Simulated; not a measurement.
Run report: Fe$_{7}$Co, single-point calculation (part 1 of 2)

- system: Fe$_{7}$Co (8 atoms in the cell)
- method: DFT r2SCAN, scalar-relativistic, plane waves, PAW, spin-polarised

The structure derives from a Materials Project entry. Figures and captions count atoms from 1; the log counts them from 0 in places.

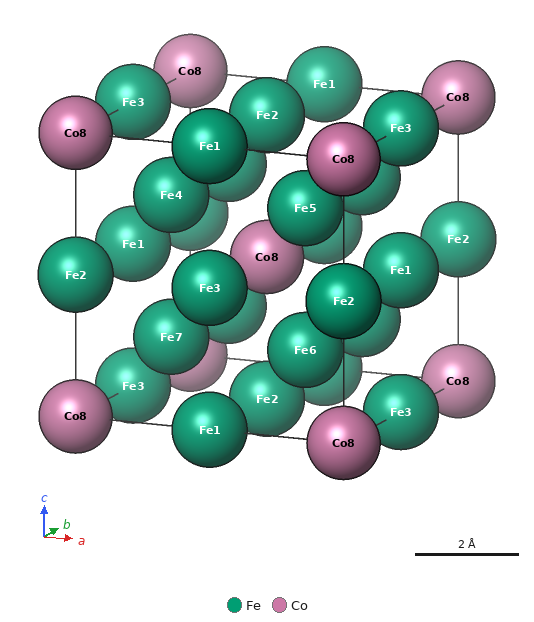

The structure (spheres-only view of the cell 2 times as large as that of the calculation, set on its symmetry axes, seen slightly off an axis; atoms are numbered from 1 in the order of the input). An atom can appear more than once, as a periodic image.

Input
```yaml
crystal:
  lattice:
    - [-2.843091375, 2.843091375, 2.843091375]
    - [2.843091375, -2.843091375, 2.843091375]
    - [2.843091375, 2.843091375, -2.843091375]
  atoms:
    - { symbol: Fe, position: [0.0, 0.5, 0.5], spin: 4.0 }
    - { symbol: Fe, position: [0.5, 0.5, 0.0], spin: 4.0 }
    - { symbol: Fe, position: [0.5, 0.0, 0.5], spin: 4.0 }
    - { symbol: Fe, position: [0.0, 0.0, 0.5], spin: 4.0 }
    - { symbol: Fe, position: [0.0, 0.5, 0.0], spin: 4.0 }
    - { symbol: Fe, position: [0.5, 0.0, 0.0], spin: 4.0 }
    - { symbol: Fe, position: [0.5, 0.5, 0.5], spin: 4.0 }
    - { symbol: Co, position: [0.0, 0.0, 0.0], spin: 3.0 }
basis:
  ecutwfc: 500
kpoints:
  mp_grid: { grid: [4, 4, 4] }
hamiltonian:
  xc: r2scan
scf:
  occupations: { method: gaussian, width: 0.1 }
  lower_state_search: "off"
output:
  forces: true
  stress: true
  eigenvalues: true
  populations: true
magnetization:
  spin_polarized: true
```

Launched with:
```bash
dft run input.yaml --threads 2 --pin off --max-ram 5120MiB --backend cpu --events-out ev --progress --plain --runs-dir out
```

Output
```
Engine: dft, x86_64-unknown-linux-gnu
Pseudopotentials: kind: paw
Pseudopotential: Fe, paw, valence charge 16, recommended cutoff 500 eV (meta_gga), Fe.paw
Pseudopotential: Co, paw, valence charge 17, recommended cutoff 500 eV (meta_gga), Co.paw
Functional definition: r2SCAN
  parameter k0 = 0.174
  parameter k1 = 0.065
  parameter a1 = 4.9479
  exchange = r2scan_x(k0 = k0, k1 = k1, a1 = a1)
  correlation = r2scan_c
Crystal: 8 atoms, lattice volume = 91.925 Å³
Basis set: ecut = 500 eV, 2315 PW (Γ), exchange–correlation on 144×144×144 points (64 copies of the dense FFT grid, shifted against one another)
Bands: 96, of which v1, the nominal top of the filled ones, is band 65 counted from 1 (64 counted from 0)
Symmetry: 48 space group operations
Space group: Im-3m (ITA 229), of the structure as read, at distance tolerance 4.5e-5 Å
Magnetic group: BNS 229.140 (UNI 1642), of the structure as read, at distance tolerance 4.5e-5 Å
k-points: 8 of 64
Non-local potential: Fe, projectors of the file, l = 0: 3, l = 1: 2, l = 2: 3, l = 3: 1
Non-local potential: Co, projectors of the file, l = 0: 3, l = 1: 2, l = 2: 3, l = 3: 1
PAW form: soft (Blöchl's): semilocal exchange-correlation on the pseudo side does not see the compensation charge
PAW frozen core: Fe, regenerated for the run's functional (the file was generated under x = pbe(κ = 0.804, μ = 0.2195149727645171), c = pbe(β = 0.06672455060314922))
PAW frozen core: Co, regenerated for the run's functional (the file was generated under x = pbe(κ = 0.804, μ = 0.2195149727645171), c = pbe(β = 0.06672455060314922))
PAW one-centre angular grid: Fe, 590 points (default); XC on 160 Gauss nodes
PAW one-centre angular grid: Co, 590 points (default); XC on 160 Gauss nodes
Initial density: superposition of atomic densities (chi_scale 0.1, normalization cell)
Starting moments: Σ|m| = 31 μB on 8 of 8 sites
Initial wavefunctions: pseudopotential atomic-orbital guess
Functional: x = r2scan, c = r2scan; τ floored in thin density (d = 2e-4 eV/Å³)
iter 1 solved again at ethr=1.73e-3 eV; its pass at ethr=3.10e-3 eV (dr2=2.24e0 eV) is discarded
SCF iter   1: F=-36531.533830 eV  HF=-36529.633498 eV  |F-HF|=1.90e0  |Δ(HF+E_count)|=         —  Δρ=9.88e-2 (↑9.88e-2 ↓6.21e-2)  dr2=2.25e0  dr2_τ=1.86e-1  dr2_m=4.98e0  M=21.898 μB ∫|m|=23.091 μB  β_m=1.02  ethr=1.73e-3  ⟨swp⟩=1.4  Hψ=7671  notcnv=0
Mixer restart at iter 1: flushing history
preconditioner: auto → Kerker (q_TF=auto, 2.887 Å⁻¹)  [metal: Δε(μ)=0.037 eV  Ē_g=11.177 eV  σ=0.100 eV  W_gap=0.21  n_scr=42 (ndim 8)  ℏωp=31.2 eV  f_vac=0.000  D(μ)=7.31/eV (n_scr^D=78)]
spin=Collinear: Kerker preconditioning applied to the charge; magnetization (m = ρ↑ − ρ↓) channel mixes plain (no charge-response kernel on spin).
spin-set hold released at iteration 1 (the charge has settled, or the pull on large starting moments outlasts its swing): the magnetisation degrees of freedom join the quasi-Newton model from the next iteration; the mixer history was flushed
SCF iter   2: F=-36532.838459 eV  HF=-36531.934974 eV  |F-HF|=9.03e-1  |Δ(HF+E_count)|=    2.30e0  Δρ=2.98e-2 (↑7.04e-3 ↓2.98e-2)  dr2=5.60e-1  dr2_τ=1.02e-2  dr2_m=1.98e-1  M=21.430 μB ∫|m|=23.678 μB  β_m=1.20  ethr=1.73e-3  ⟨swp⟩=2.6  Hψ=3030  notcnv=0  defer=2  κ⁻¹=1.0e0(r=1)
SCF iter   3: F=-36533.106707 eV  HF=-36532.725784 eV  |F-HF|=3.81e-1  |Δ(HF+E_count)|=   7.91e-1  Δρ=1.38e-2 (↑7.32e-3 ↓1.38e-2)  dr2=2.03e-1  dr2_τ=2.68e-3  dr2_m=2.68e-2  M=21.281 μB ∫|m|=23.818 μB  β_m=1.20  ethr=4.34e-4  ⟨swp⟩=2.2  Hψ=2740  notcnv=0  defer=116  κ⁻¹=6.9e-2(r=2)
SCF iter   4: F=-36533.197596 eV  HF=-36533.007479 eV  |F-HF|=1.90e-1  |Δ(HF+E_count)|=   2.82e-1  Δρ=7.67e-3 (↑7.67e-3 ↓6.33e-3)  dr2=8.39e-2  dr2_τ=8.21e-4  dr2_m=5.86e-3  M=21.275 μB ∫|m|=23.786 μB  β_m=1.20  ethr=1.57e-4  ⟨swp⟩=2.5  Hψ=2781  notcnv=0  defer=167  κ⁻¹=9.1e-3(r=3)
SCF iter   5: F=-36533.253251 eV  HF=-36533.180832 eV  |F-HF|=7.24e-2  |Δ(HF+E_count)|=   1.73e-1  Δρ=5.00e-3 (↑5.00e-3 ↓4.76e-3)  dr2=2.13e-2  dr2_τ=3.96e-4  dr2_m=7.46e-3  M=21.203 μB ∫|m|=23.645 μB  β_m=1.20  ethr=6.51e-5  ⟨swp⟩=2.2  Hψ=2734  notcnv=0  defer=193  κ⁻¹=1.1e-3(r=4)
SCF iter   6: F=-36533.279626 eV  HF=-36533.256850 eV  |F-HF|=2.28e-2  |Δ(HF+E_count)|=   7.60e-2  Δρ=3.81e-3 (↑2.04e-3 ↓3.81e-3)  dr2=7.81e-3  dr2_τ=2.55e-4  dr2_m=2.00e-3  M=21.028 μB ∫|m|=23.414 μB  β_m=1.20  ethr=1.65e-5  ⟨swp⟩=2.1  Hψ=2700  notcnv=0  defer=193  κ⁻¹=1.2e-4(r=5)
SCF iter   7: F=-36533.282805 eV  HF=-36533.259422 eV  |F-HF|=2.34e-2  |Δ(HF+E_count)|=   2.57e-3  Δρ=2.14e-3 (↑1.75e-3 ↓2.14e-3)  dr2=3.57e-3  dr2_τ=1.07e-4  dr2_m=4.80e-5  M=20.973 μB ∫|m|=23.376 μB  β_m=1.20  ethr=6.05e-6  ⟨swp⟩=1.1  Hψ=1459  notcnv=0  defer=193  κ⁻¹=8.2e-5(r=6)
SCF iter   8: F=-36533.289125 eV  HF=-36533.284398 eV  |F-HF|=4.73e-3  |Δ(HF+E_count)|=   2.50e-2  Δρ=1.07e-3 (↑8.14e-4 ↓1.07e-3)  dr2=1.02e-3  dr2_τ=1.05e-5  dr2_m=1.41e-4  M=20.801 μB ∫|m|=23.221 μB  β_m=1.20  ethr=2.77e-6  ⟨swp⟩=2.1  Hψ=2661  notcnv=0  defer=193  κ⁻¹=2.7e-5(r=7)
SCF iter   9: F=-36533.290191 eV  HF=-36533.287606 eV  |F-HF|=2.59e-3  |Δ(HF+E_count)|=   3.21e-3  Δρ=8.14e-4 (↑7.64e-4 ↓8.14e-4)  dr2=6.17e-4  dr2_τ=5.81e-6  dr2_m=1.68e-4  M=20.747 μB ∫|m|=23.176 μB  β_m=1.20  ethr=7.87e-7  ⟨swp⟩=2.2  Hψ=2260  notcnv=0  defer=210  κ⁻¹=4.7e-6(r=8)
SCF iter  10: F=-36533.291221 eV  HF=-36533.290392 eV  |F-HF|=8.30e-4  |Δ(HF+E_count)|=   2.79e-3  Δρ=4.82e-4 (↑4.82e-4 ↓4.13e-4)  dr2=3.48e-4  dr2_τ=1.19e-6  dr2_m=1.92e-5  M=20.663 μB ∫|m|=23.106 μB  β_m=1.20  ethr=4.78e-7  ⟨swp⟩=2.0  Hψ=2434  notcnv=0  defer=214  κ⁻¹=8.7e-5(r=8)
SCF iter  11: F=-36533.291643 eV  HF=-36533.291692 eV  |F-HF|=4.88e-5  |Δ(HF+E_count)|=   1.30e-3  Δρ=2.82e-4 (↑2.82e-4 ↓1.92e-4)  dr2=6.37e-5  dr2_τ=1.67e-6  dr2_m=2.62e-5  M=20.594 μB ∫|m|=23.042 μB  β_m=1.20  ethr=2.70e-7  ⟨swp⟩=2.0  Hψ=2438  notcnv=0  defer=216  κ⁻¹=6.6e-5(r=8)
SCF iter  12: F=-36533.291711 eV  HF=-36533.291679 eV  |F-HF|=3.13e-5  |Δ(HF+E_count)|=   1.24e-5  Δρ=2.00e-4 (↑1.41e-4 ↓2.00e-4)  dr2=3.51e-5  dr2_τ=1.21e-6  dr2_m=1.61e-6  M=20.572 μB ∫|m|=23.023 μB  β_m=1.20  ethr=4.93e-8  ⟨swp⟩=2.1  Hψ=1891  notcnv=0  defer=216  κ⁻¹=1.6e-4(r=8)
SCF iter  13: F=-36533.291729 eV  HF=-36533.291704 eV  |F-HF|=2.56e-5  |Δ(HF+E_count)|=   2.44e-5  Δρ=1.57e-4 (↑1.57e-4 ↓1.37e-4)  dr2=1.86e-5  dr2_τ=6.59e-7  dr2_m=7.02e-6  M=20.567 μB ∫|m|=23.020 μB  β_m=1.20  ethr=2.72e-8  ⟨swp⟩=2.0  Hψ=2355  notcnv=0  defer=216  κ⁻¹=9.8e-5(r=8)
SCF iter  14: F=-36533.291736 eV  HF=-36533.291737 eV  |F-HF|=8.85e-7  |Δ(HF+E_count)|=   3.31e-5  Δρ=4.24e-5 (↑3.99e-5 ↓4.24e-5)  dr2=2.49e-6  dr2_τ=3.44e-8  dr2_m=6.30e-7  M=20.569 μB ∫|m|=23.022 μB  β_m=1.20  ethr=1.44e-8  ⟨swp⟩=2.0  Hψ=2339  notcnv=0  defer=216  κ⁻¹=7.9e-5(r=8)
SCF iter  15: F=-36533.291737 eV  HF=-36533.291737 eV  |F-HF|=2.39e-7  |Δ(HF+E_count)|=   1.96e-7  Δρ=2.02e-5 (↑1.40e-5 ↓2.02e-5)  dr2=5.40e-7  dr2_τ=9.64e-9  dr2_m=3.63e-8  M=20.570 μB ∫|m|=23.024 μB  β_m=1.20  ethr=1.93e-9  ⟨swp⟩=1.1  Hψ=1322  notcnv=0  defer=216  κ⁻¹=5.9e-5(r=8)
SCF iter  16: F=-36533.291738 eV  HF=-36533.291738 eV  |F-HF|=1.27e-7  |Δ(HF+E_count)|=   4.23e-7  Δρ=1.12e-5 (↑1.07e-5 ↓1.12e-5)  dr2=1.46e-7  dr2_τ=7.28e-9  dr2_m=1.23e-9  M=20.571 μB ∫|m|=23.024 μB  β_m=1.20  ethr=4.19e-10  ⟨swp⟩=2.0  Hψ=2295  notcnv=0  defer=216  κ⁻¹=1.7e-4(r=8)
SCF iter  17: F=-36533.291738 eV  HF=-36533.291738 eV  |F-HF|=1.86e-8  |Δ(HF+E_count)|=   1.49e-7  Δρ=8.73e-6 (↑5.82e-6 ↓8.73e-6)  dr2=1.11e-7  dr2_τ=1.53e-9  dr2_m=4.43e-9  M=20.571 μB ∫|m|=23.024 μB  β_m=1.20  ethr=7.75e-11  ⟨swp⟩=10.6  Hψ=8442  notcnv=0  κ⁻¹=1.9e-5(r=8)
SCF iter  18: F=-36533.291738 eV  HF=-36533.291738 eV  |F-HF|=9.17e-8  |Δ(HF+E_count)|=   9.83e-8  Δρ=9.24e-6 (↑3.53e-6 ↓9.24e-6)  dr2=1.30e-7  dr2_τ=3.78e-10  dr2_m=7.89e-9  M=20.571 μB ∫|m|=23.024 μB  β_m=1.20  ethr=7.75e-11  ⟨swp⟩=5.2  Hψ=5460  notcnv=0  κ⁻¹=4.2e-6(r=8)
SCF iter  19: F=-36533.291738 eV  HF=-36533.291738 eV  |F-HF|=6.90e-9  |Δ(HF+E_count)|=   1.91e-8  Δρ=1.80e-6 (↑1.23e-6 ↓1.80e-6)  dr2=3.26e-9  dr2_τ=4.74e-11  dr2_m=4.02e-10  M=20.571 μB ∫|m|=23.024 μB  ethr=7.75e-11  ⟨swp⟩=3.0  Hψ=4419  notcnv=0
SCF 1 converged in 19 iterations: F = -36533.291738 eV  dr2 = 3.26e-9
  greatest PAW one-centre occupation: 1.005 electrons in one spin orbital (limit 2), on the Fe atom at site 2 (counted from 0), in its partial waves of l = 1
```

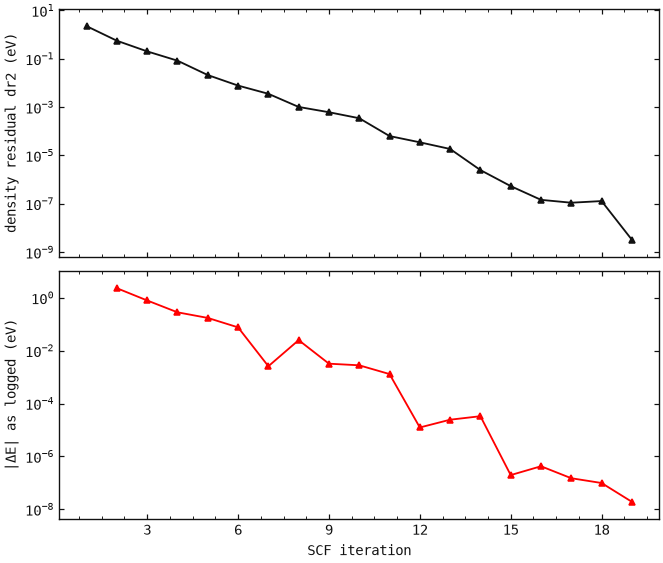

Convergence of the self-consistent field: density residual dr2 and size of the energy change against the SCF iteration. The residual falls almost steadily, with no more than small rises.

```
this state was not tested for a lower state beside it, because the mixer in use, unlike msr1, does not test its closes by its own steps (another_mixer; see scf.mixing.algorithm and scf.lower_state_search)
SCF converged after 19 iterations
Magnetization: 20.5713 μB (74.7857 up, 54.2143 down)
Absolute magnetization: 23.0311 μB (∫|ρ↑−ρ↓|, with the PAW one-centre terms)
Spin contamination: 0.9013 ħ² per cell (⟨S²⟩ above its minimum at these occupations)
Per-site moments (μB) at R_I (Å): [(2.7836088954421014, 1.0156531093625525), (2.7836088954421023, 1.0156531093625525), (2.7836088954421037, 1.0156531093625525), (2.8459913276745854, 1.0156531093625525), (2.845991327674584, 1.0156531093625525), (2.845991327674586, 1.0156531093625525), (2.845991327674586, 1.0156531093625525), (1.9774480027231582, 1.0156531093625525)]
Free energy (F): -36533.291738 eV
Harris-Foulkes:  -36533.291738 eV  (|F-HF|=6.90e-9)
Internal energy: -36533.252767 eV  (E = F + TS)
E sigma→0 (E₀):  -36533.272252 eV
Entropy (-TS):   -0.038971 eV (-4.871 meV/atom)
Fermi energy:    18.137190 eV
--- Per-component energies (eV) ---
  E_band       = -1948.266766
  E_kinetic    = 2897.155186
  E_local      = -17491.626130  (includes V_loc(G=0)·N_el)
  E_nonlocal   = 2018.203743
  E_hartree    = 7347.125307
  E_xc         = -949.106318
  E_vxc        = -1404.904788  (∫ρ·V_xc dr)
  E_paw        = -11178.865935  (= ΣΔE_a)
  E_vpaw       = -2760.657633  (= ΣTr[D̂ρ^β])
  E_aug_tail   = 0.001854  (compensation charges beyond the density's cutoff)
  E_vtau       = 99.304867  (kinetic-family band-sum trace: ∫τ·v_τ [+ j·A + Jᵃ·Aᵃ] dr)
  E_ewald      = -19173.818943
  E_core_change = -2.321531  (= ΣΔE_core)
  E_smearing   = -0.038971  (= −TS)
  E_closure    = -0.000000  (closes the sum)
  Σ components = -36533.291738   (vs F -36533.291738, Δ=0.00e0)
```

Timing: a run of the r2SCAN single point behind this (8 atoms in its input) took 22 s on 2 threads of AMD EPYC 7R43 (Zen 3), with a peak memory of 0.73 GiB. The host was shared, and the program was a development build.
